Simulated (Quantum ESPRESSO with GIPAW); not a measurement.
# 27Al and 7Li NMR of LiAlH4, calculated

Aim: the magnetic shielding of every site in LiAlH4.

Method: DFT, PBEsol, plane-wave PAW (pslibrary 1.0.0 recipes), scalar-relativistic, GIPAW; a patched development version of the program, in Quantum ESPRESSO with GIPAW 8.0dev (patched build).

### 1. Starting point

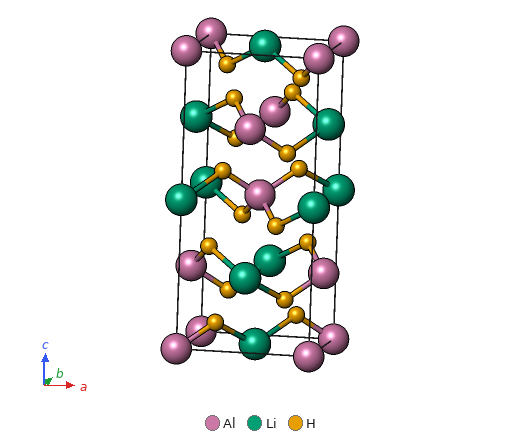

The starting structure, seen slightly off an axis (aluminium pink, lithium teal, hydrogen orange). This picture shows the conventional cell, with its axes. Bonds to atoms that aren't drawn are left out. Some periodic images of atoms are drawn too.

This structure had its atoms relaxed beforehand (DFT, PBEsol, plane-wave PAW (pslibrary 1.0.0 recipes), Quantum ESPRESSO with GIPAW), starting from the database entry, since shieldings follow bond lengths closely.

### 2. The SCF step

First the ground state. The response equations take the occupied wavefunctions as exact, so conv_thr is set much tighter than for an energy. No empty states are asked for: the response is solved without them. The mesh has a spacing of 0.33 Å⁻¹ at most. The PAW files were made with ld1.x from the pslibrary 1.0.0 recipes, with GIPAW reconstruction switched on.

The input, scf.in:

```
&control
  calculation = 'scf'
  prefix = 'x'
  outdir = './tmp/'
  pseudo_dir = './'
/
&system
  ibrav = 0
  nat = 12
  ntyp = 3
  ecutwfc = 55
  ecutrho = 330
  nbnd = 10
/
&electrons
  conv_thr = 1.0d-10
  mixing_beta = 0.7
  electron_maxstep = 100
/
ATOMIC_SPECIES
  Al 26.982 Al.pbesol-n-kjpaw_psl.1.0.0-gipaw.UPF
  Li 6.940 Li.pbesol-sl-kjpaw_psl.1.0.0-gipaw.UPF
  H 1.008 H.pbesol-kjpaw_psl.1.0.0-gipaw.UPF
CELL_PARAMETERS angstrom
  -2.28787800 2.28787800 5.10906000
  2.28787800 -2.28787800 5.10906000
  2.28787800 2.28787800 -5.10906000
ATOMIC_POSITIONS crystal
  Al -0.00000000 -0.00000000 -0.00000000
  Al 0.75000000 0.25000000 0.50000000
  Li 0.50000000 0.50000000 0.00000000
  Li 0.25000000 0.75000000 0.50000000
  H 0.49049788 0.91038493 0.07044870
  H 0.83993623 0.42004918 0.92955130
  H 0.66038493 0.08993623 0.91988705
  H 0.17004918 0.74049788 0.08011295
  H 0.25950212 0.33961507 0.42955130
  H 0.91006377 0.82995082 0.57044870
  H 0.08961507 0.16006377 0.58011295
  H 0.57995082 0.50950212 0.41988705
K_POINTS automatic
  6 6 6 0 0 0
```

Started as:

```sh
mpirun -np 4 pw.x -nk 4 -in scf.in > scf.out
```

The log of the run:

```text
using ibrav=0 with symmetry is DISCOURAGED, use correct ibrav instead

     bravais-lattice index     =            0
     lattice parameter (alat)  =      11.4280  a.u.
     unit-cell volume          =     721.8772 (a.u.)^3
     number of atoms/cell      =           12
     number of atomic types    =            3
     number of electrons       =        20.00
     number of Kohn-Sham states=           10
     kinetic-energy cutoff     =      55.0000  Ry
     charge density cutoff     =     330.0000  Ry
     scf convergence threshold =      1.0E-10
     mixing beta               =       0.7000
     number of iterations used =            8  plain     mixing
     Exchange-correlation= SLA-PW-PSX-PSC
                           (   1   4  10   8   0   0   0)
[...]
Al                3.00    26.98200     Al( 1.00)
     Li                3.00     6.94000     Li( 1.00)
     H                 1.00     1.00800     H ( 1.00)

      8 Sym. Ops., with inversion, found ( 4 have fractional translation)
[...]
number of k points=    36
[...]
Dense  grid:    72931 G-vectors     FFT dimensions: (  72,  72,  72)

     Smooth grid:    39717 G-vectors     FFT dimensions: (  60,  60,  54)

     Initial potential from superposition of free atoms

     starting charge      19.9859, renormalised to      20.0000
     Starting wfcs are   26 randomized atomic wfcs

     Self-consistent Calculation

     iteration #  1     ecut=    55.00 Ry     beta= 0.70
     Davidson diagonalization with overlap
     ethr =  1.00E-02,  avg # of iterations =  2.0

     total energy              =    -116.13627309 Ry
     estimated scf accuracy    <       0.43075731 Ry

     iteration #  2     ecut=    55.00 Ry     beta= 0.70
     Davidson diagonalization with overlap
     ethr =  2.15E-03,  avg # of iterations =  2.1

     total energy              =    -116.17671781 Ry
     estimated scf accuracy    <       0.01096610 Ry

     iteration #  3     ecut=    55.00 Ry     beta= 0.70
     Davidson diagonalization with overlap
     ethr =  5.48E-05,  avg # of iterations =  7.2

     total energy              =    -116.19267445 Ry
     estimated scf accuracy    <       0.00120260 Ry

[...]
total energy              =    -116.19298134 Ry
[...]
iteration # 10     ecut=    55.00 Ry     beta= 0.70
     Davidson diagonalization with overlap
     ethr =  4.49E-11,  avg # of iterations =  2.0

     total energy              =    -116.19298134 Ry
     estimated scf accuracy    <          2.6E-10 Ry

     iteration # 11     ecut=    55.00 Ry     beta= 0.70
     Davidson diagonalization with overlap
     ethr =  1.30E-12,  avg # of iterations =  5.1

     End of self-consistent calculation
     [one-electron energies left out]

!    total energy              =    -116.19298134 Ry
     total all-electron energy =     -1008.548961 Ry
     estimated scf accuracy    <          4.1E-11 Ry

     The total energy is the sum of the following terms:
     one-electron contribution =     -13.46830150 Ry
     hartree contribution      =       9.35131238 Ry
     xc contribution           =     -17.63658794 Ry
     ewald contribution        =     -27.23683828 Ry
     one-center paw contrib.   =     -67.20256601 Ry

     convergence has been achieved in  11 iterations
[...]
JOB DONE.
```

Run time: 33 s. Hardware: 4 MPI ranks of Arm Neoverse V1, shared host; peak memory 0.69 GiB.

It converged in 11 cycles to an estimated accuracy of 4e-11 Ry, on 36 irreducible k-points.

### 3. Shieldings

A uniform field breaks periodicity, so gipaw.x applies it as a wave of small q and takes the limit. It solves for the first-order states, builds the induced current and gets the field at each nucleus by Biot–Savart; the PAW spheres add what the smooth waves miss near the nuclei. pawproj makes the reconstruction use the PAW data sets' own projectors.

The input, nmr.in:

```
&inputgipaw
  job = 'nmr'
  prefix = 'x'
  tmp_dir = './tmp/'
  restart_mode = 'from_scratch'
  verbosity = 'low'
  q_gipaw = 0.01
  spline_ps = .true.
  conv_threshold = 1.0d-11
  use_nmr_macroscopic_shape = .false.
  pawproj(1) = .true.
  pawproj(2) = .true.
  pawproj(3) = .true.
/
```

Started as:

```sh
mpirun -np 4 gipaw.x -in nmr.in > nmr.out
```

The log of the run:

```text
[banner, memory and clock lines left out]
[a note of our patched build left out]

     Parallelizing q-star over 1 images

     IMPORTANT: XC functional enforced from input :
     Exchange-correlation= PBESOL
                           (   1   4  10   8   0   0   0)
     Any further DFT definition will be discarded
     Please, verify this is what you really want

[...]
projs nearly linearly dependent: l=0  n1,n2= 1, 2  s=  0.99970544
[...]
alpha_pv=     87.8957 eV

     spline_ps is .false., expect some extrapolation errors

     q-space interpolation up to    66.00 Rydberg

     GIPAW job: nmr
     NMR macroscopic correction: no
[...]
Computing the magnetic susceptibility     isolve=0    ethr=  0.1000E-10
     Starting from scratch
     k-point #    1 of    36      pool #  1    cpu time:       1.1
[...]
End of magnetic susceptibility calculation

     f-sum rule (1st term):
           -17.6695          0.0001         -0.0000
            -0.0001        -17.6695          0.0000
            -0.0000          0.0000        -17.6667

     f-sum rule (2nd term):
             0.0194         -0.0001          0.0000
             0.0001          0.0194         -0.0000
             0.0000         -0.0000          0.0158

     f-sum rule (should be   -17.6497):
           -17.6501          0.0000         -0.0000
            -0.0000        -17.6501          0.0000
            -0.0000          0.0000        -17.6509

[... susceptibilities left out ...]
     Contributions to the NMR chemical shifts: -------------------------------

     Macroscopic shape contribution in ppm:                    0.00
             0.0000          0.0000          0.0000
             0.0000          0.0000          0.0000
             0.0000          0.0000          0.0000

     Core contribution in ppm:

     Atom  1  Al  pos: (  0.000000  0.000000  0.000000)  core sigma:         765.91
     Atom  2  Al  pos: (  0.000000  0.378323  0.422417)  core sigma:         765.91
     Atom  3  Li  pos: (  0.000000  0.000000  0.844833)  core sigma:           0.00
     Atom  4  Li  pos: (  0.378323  0.000000  0.422417)  core sigma:           0.00
     Atom  5  H   pos: (  0.185505 -0.132201  1.123995)  core sigma:           0.00
     Atom  6  H   pos: (  0.192818  0.510524  0.279162)  core sigma:           0.00
     Atom  7  H   pos: (  0.132201  0.563828 -0.143255)  core sigma:           0.00
     Atom  8  H   pos: (  0.246123 -0.185505  0.701578)  core sigma:           0.00
     Atom  9  H   pos: (  0.192818  0.132201  0.143255)  core sigma:           0.00
     Atom 10  H   pos: (  0.185505  0.246123  0.988088)  core sigma:           0.00
     Atom 11  H   pos: (  0.246123  0.192818 -0.279162)  core sigma:           0.00
     Atom 12  H   pos: (  0.132201  0.185505  0.565672)  core sigma:           0.00

     Bare contribution in ppm:

     Atom  1  Al  pos: (  0.000000  0.000000  0.000000)  bare sigma:         -10.86
[...]
Atom  2  Al  pos: (  0.000000  0.378323  0.422417)  bare sigma:         -10.86
[...]
Atom  3  Li  pos: (  0.000000  0.000000  0.844833)  bare sigma:          18.11
[...]
Atom  4  Li  pos: (  0.378323  0.000000  0.422417)  bare sigma:          18.11
[...]
Atom  5  H   pos: (  0.185505 -0.132201  1.123995)  bare sigma:          20.72
[...]
Atom  6  H   pos: (  0.192818  0.510524  0.279162)  bare sigma:          20.72
[...]
Atom  7  H   pos: (  0.132201  0.563828 -0.143255)  bare sigma:          20.72
[...]
Atom  8  H   pos: (  0.246123 -0.185505  0.701578)  bare sigma:          20.72
[...]
Atom  9  H   pos: (  0.192818  0.132201  0.143255)  bare sigma:          20.72
[...]
Atom 10  H   pos: (  0.185505  0.246123  0.988088)  bare sigma:          20.72
[...]
Atom 11  H   pos: (  0.246123  0.192818 -0.279162)  bare sigma:          20.72
[...]
Atom 12  H   pos: (  0.132201  0.185505  0.565672)  bare sigma:          20.72
[...]
Diamagnetic contribution in ppm:

     Atom  1  Al  pos: (  0.000000  0.000000  0.000000)  dia sigma:           2.30
[...]
Atom  2  Al  pos: (  0.000000  0.378323  0.422417)  dia sigma:           2.30
[...]
Atom  3  Li  pos: (  0.000000  0.000000  0.844833)  dia sigma:          70.71
[...]
Atom  4  Li  pos: (  0.378323  0.000000  0.422417)  dia sigma:          70.71
[...]
Atom  5  H   pos: (  0.185505 -0.132201  1.123995)  dia sigma:           0.98
[...]
Atom  6  H   pos: (  0.192818  0.510524  0.279162)  dia sigma:           0.98
[...]
Atom  7  H   pos: (  0.132201  0.563828 -0.143255)  dia sigma:           0.98
[...]
Atom  8  H   pos: (  0.246123 -0.185505  0.701578)  dia sigma:           0.98
[...]
Atom  9  H   pos: (  0.192818  0.132201  0.143255)  dia sigma:           0.98
[...]
Atom 10  H   pos: (  0.185505  0.246123  0.988088)  dia sigma:           0.98
[...]
Atom 11  H   pos: (  0.246123  0.192818 -0.279162)  dia sigma:           0.98
[...]
Atom 12  H   pos: (  0.132201  0.185505  0.565672)  dia sigma:           0.98
[...]
Paramagnetic contribution in ppm:

     Atom  1  Al  pos: (  0.000000  0.000000  0.000000)  para sigma:        -267.01
[...]
Atom  2  Al  pos: (  0.000000  0.378323  0.422417)  para sigma:        -267.01
[...]
Atom  3  Li  pos: (  0.000000  0.000000  0.844833)  para sigma:          -1.18
[...]
Atom  4  Li  pos: (  0.378323  0.000000  0.422417)  para sigma:          -1.18
[...]
Atom  5  H   pos: (  0.185505 -0.132201  1.123995)  para sigma:           0.00
[...]
Atom  6  H   pos: (  0.192818  0.510524  0.279162)  para sigma:           0.00
[...]
Atom  7  H   pos: (  0.132201  0.563828 -0.143255)  para sigma:           0.00
[...]
Atom  8  H   pos: (  0.246123 -0.185505  0.701578)  para sigma:           0.00
[...]
Atom  9  H   pos: (  0.192818  0.132201  0.143255)  para sigma:           0.00
[...]
Atom 10  H   pos: (  0.185505  0.246123  0.988088)  para sigma:           0.00
[...]
Atom 11  H   pos: (  0.246123  0.192818 -0.279162)  para sigma:           0.00
[...]
Atom 12  H   pos: (  0.132201  0.185505  0.565672)  para sigma:           0.00
[...]
Paramagnetic US occ-occ contribution in ppm:

     Atom  1  Al  pos: (  0.000000  0.000000  0.000000)  para_oo sigma:          -0.03
[...]
Atom  2  Al  pos: (  0.000000  0.378323  0.422417)  para_oo sigma:          -0.03
[...]
Atom  3  Li  pos: (  0.000000  0.000000  0.844833)  para_oo sigma:           0.00
[...]
Atom  4  Li  pos: (  0.378323  0.000000  0.422417)  para_oo sigma:           0.00
[...]
Atom  5  H   pos: (  0.185505 -0.132201  1.123995)  para_oo sigma:           0.00
[...]
Atom  6  H   pos: (  0.192818  0.510524  0.279162)  para_oo sigma:           0.00
[...]
Atom  7  H   pos: (  0.132201  0.563828 -0.143255)  para_oo sigma:           0.00
[...]
Atom  8  H   pos: (  0.246123 -0.185505  0.701578)  para_oo sigma:           0.00
[...]
Atom  9  H   pos: (  0.192818  0.132201  0.143255)  para_oo sigma:           0.00
[...]
Atom 10  H   pos: (  0.185505  0.246123  0.988088)  para_oo sigma:           0.00
[...]
Atom 11  H   pos: (  0.246123  0.192818 -0.279162)  para_oo sigma:           0.00
[...]
Atom 12  H   pos: (  0.132201  0.185505  0.565672)  para_oo sigma:           0.00
[...]
Paramagnetic US L_R Q_R contribution in ppm:

     Atom  1  Al  pos: (  0.000000  0.000000  0.000000)  para_lq sigma:           6.94
[...]
Atom  2  Al  pos: (  0.000000  0.378323  0.422417)  para_lq sigma:           6.94
[...]
Atom  3  Li  pos: (  0.000000  0.000000  0.844833)  para_lq sigma:          -0.09
[...]
Atom  4  Li  pos: (  0.378323  0.000000  0.422417)  para_lq sigma:          -0.09
[...]
Atom  5  H   pos: (  0.185505 -0.132201  1.123995)  para_lq sigma:           0.00
[...]
Atom  6  H   pos: (  0.192818  0.510524  0.279162)  para_lq sigma:           0.00
[...]
Atom  7  H   pos: (  0.132201  0.563828 -0.143255)  para_lq sigma:           0.00
[...]
Atom  8  H   pos: (  0.246123 -0.185505  0.701578)  para_lq sigma:           0.00
[...]
Atom  9  H   pos: (  0.192818  0.132201  0.143255)  para_lq sigma:           0.00
[...]
Atom 10  H   pos: (  0.185505  0.246123  0.988088)  para_lq sigma:           0.00
[...]
Atom 11  H   pos: (  0.246123  0.192818 -0.279162)  para_lq sigma:           0.00
[...]
Atom 12  H   pos: (  0.132201  0.185505  0.565672)  para_lq sigma:           0.00
[...]
Total NMR chemical shifts in ppm: ---------------------------------------
     (adopting the Simpson convention for anisotropy and asymmetry)-----------

     Atom  1  Al  pos: (  0.000000  0.000000  0.000000)  Total sigma:         497.25
           490.7366         -4.1632          0.0000
             4.1632        490.7366         -0.0000
             0.0000          0.0000        510.2750

     Al      1    anisotropy:     19.54    eta:    0.0000
[...]
Atom  2  Al  pos: (  0.000000  0.378323  0.422417)  Total sigma:         497.25
[... its tensor is left out ...]
     Atom  3  Li  pos: (  0.000000  0.000000  0.844833)  Total sigma:          87.55
            87.2641         -0.1312          0.0000
             0.1312         87.2641          0.0000
             0.0000          0.0000         88.1091

     Li      3    anisotropy:      0.85    eta:    0.0000
[...]
Atom  4  Li  pos: (  0.378323  0.000000  0.422417)  Total sigma:          87.55
[... its tensor is left out ...]
     Atom  5  H   pos: (  0.185505 -0.132201  1.123995)  Total sigma:          21.70
            21.3727         -0.3367         -0.0151
            -0.3361         22.0863          0.5745
            -0.0311          0.4211         21.6430

     H       5    anisotropy:      1.18    eta:    0.4027
[...]
Atom  6  H   pos: (  0.192818  0.510524  0.279162)  Total sigma:          21.70
[... its tensor is left out ...]
     Atom  7  H   pos: (  0.132201  0.563828 -0.143255)  Total sigma:          21.70
[... its tensor is left out ...]
     Atom  8  H   pos: (  0.246123 -0.185505  0.701578)  Total sigma:          21.70
[... its tensor is left out ...]
     Atom  9  H   pos: (  0.192818  0.132201  0.143255)  Total sigma:          21.70
[... its tensor is left out ...]
     Atom 10  H   pos: (  0.185505  0.246123  0.988088)  Total sigma:          21.70
[... its tensor is left out ...]
     Atom 11  H   pos: (  0.246123  0.192818 -0.279162)  Total sigma:          21.70
[... its tensor is left out ...]
     Atom 12  H   pos: (  0.132201  0.185505  0.565672)  Total sigma:          21.70
[... its tensor is left out ...]
```

Wall time 7 min (4 MPI ranks); peak memory 0.49 GiB.

The f-sum rule is met to 0.0012 of 17.6 (0.007 %). Converged shieldings require that this miss be small, but a small miss does not prove them.

From the symmetric part of each tensor, with principal values σ11 ≤ σ22 ≤ σ33: σ_iso is their mean, the span is σ33 − σ11 and the skew 3(σ_iso − σ22)/span. (gipaw.x prints an anisotropy in another convention.)

| site | atom no. | atoms in cell | σ_iso (ppm) | span (ppm) | skew |
| --- | --- | --- | --- | --- | --- |
| Al | 1 | 2 | 497.2 | 19.5 | 1.00 |
| Li | 3 | 2 | 87.55 | 0.84 | 1.00 |
| H | 5 | 8 | 21.70 | 1.34 | 0.53 |

The macroscopic shape term is switched off. For a spherical sample the valence susceptibility of this run would add about 4 ppm to every site, a rough estimate, since the susceptibility converges slowly and lacks part of the PAW terms. Differences within the crystal don't depend on it, but shieldings of different compounds can't be compared to better than a few ppm without it.

An axis of order three or more runs through Al and Li, so two principal values coincide and the skew is ±1. In this run the largest span is that of Al (site symmetry -4), with principal values 490.7, 490.7 and 510.3 ppm.

27Al and 7Li also have a quadrupolar coupling here. It is not given: on PAW files the efg job of this gipaw.x leaves out the augmentation charge of neighbouring atoms and can miss by tens of per cent.

### 4. NMR parameters by site

A shielding is counted from the bare nucleus and a shift from a reference compound, with the opposite sign. A fitted line does better than one reference, as its slope takes up part of the functional's error. For ¹H and ⁷Li, with little paramagnetic shielding, slope and scatter come mostly from geometry, vibration and the shape term.

Shifts follow from reference lines fitted to measured solids with this functional and these files. 27Al bound to N, or without O or F neighbours: δ = (541.4 − σ) / 0.839, zero at aqueous Al3+, fitted to 4 measured values, from AlCl3, AlN, AlP and KAlH4, with a scatter of 2.1 ppm r.m.s., with σ taken with the shape term of a sphere (3.6 ppm here); 7Li: δ = (87.45 − σ), zero at aqueous Li+, fitted to 8 measured values, from Li2CO3, Li2O, Li2S, Li2Si2O5, LiBr, LiCl, LiF and LiPF6, with a scatter of 0.96 ppm r.m.s., with σ taken with the shape term of a sphere (3.6 ppm here); 1H: δ = (29.71 − σ) / 1.204, zero at TMS, fitted to 11 measured values, from Ca(BH4)2, Ca(OH)2, CsH2PO4, LiBH4, LiH, MgH2, NaH, NaOH and NH4H2PO4, with a scatter of 0.61 ppm r.m.s., with σ taken with the shape term of a sphere (3.6 ppm here). Kinds of site that fitted badly were split off after the misses were seen, so the scatter is that of the points kept.

Covalently bonded atoms count as neighbours within 1.18 times the sum of their radii. Otherwise a cation's neighbours lie within 1.2 times its shortest bond (1.3 for large cations, each anion's radius taken off where they differ), and an anion's are the cations that count it.

| site | atom no. | atoms in cell | surroundings | bonds (Å) | δ_iso (ppm) |
| --- | --- | --- | --- | --- | --- |
| Al | 1 | 2 | AlH4 | 1.658 | 48.4 |
| Li | 3 | 2 | LiH8 | 2.06 to 2.18 | -3.66 |
| H | 5 | 8 | bound to Al | 1.658 | 3.69 |

Simulated spectrum, 1H MAS at 25 kHz, 23.5 T (1000.6 MHz), lines broadened by 0.5 ppm; rigid lattice, with dipolar and J couplings left out: a single narrow line at 3.69 ppm.

### 5. What came out

```
27Al shift : 48.4 ppm
7Li shift  : -3.66 ppm
1H shift   : 3.69 ppm
```

27Al has one site (AlH4), with isotropic shift 48.4 ppm. 7Li has one site (LiH8), with isotropic shift -3.66 ppm. No sound run at another cutoff or mesh is at hand, so convergence rests on the f-sum rule and on experience with these files. Hydrogen's values are less sure: spans of ¹H carry errors of some ppm on PAW files, the bulk susceptibility matters on its narrow scale, and it is treated as a fixed classical nucleus at 0 K. This build of gipaw.x prints that it is not audited and that its numbers are no references by themselves. It also reports spline_ps as false although the input sets it; why was not traced. pw.x warned of eigenvalues not converged in some cycles of 1 ground-state run, which then met the threshold.

[Banner, clock, file and message-heading lines were taken out of the pw.x and gipaw.x logs.]

[Logs are printed without paths, hosts, clocks, repeated set-up lines and the standing remarks that a program may print on its own settings, such as how far it seeks lower states.]

[Hosts, paths, dates, database ids (printed as entryN), source tags and the programs' standing remarks are cut or masked in the printed files.]

[Where no reference line passes its bar on scatter, no shift is given, so a measured shift of this compound may stand uncompared.]
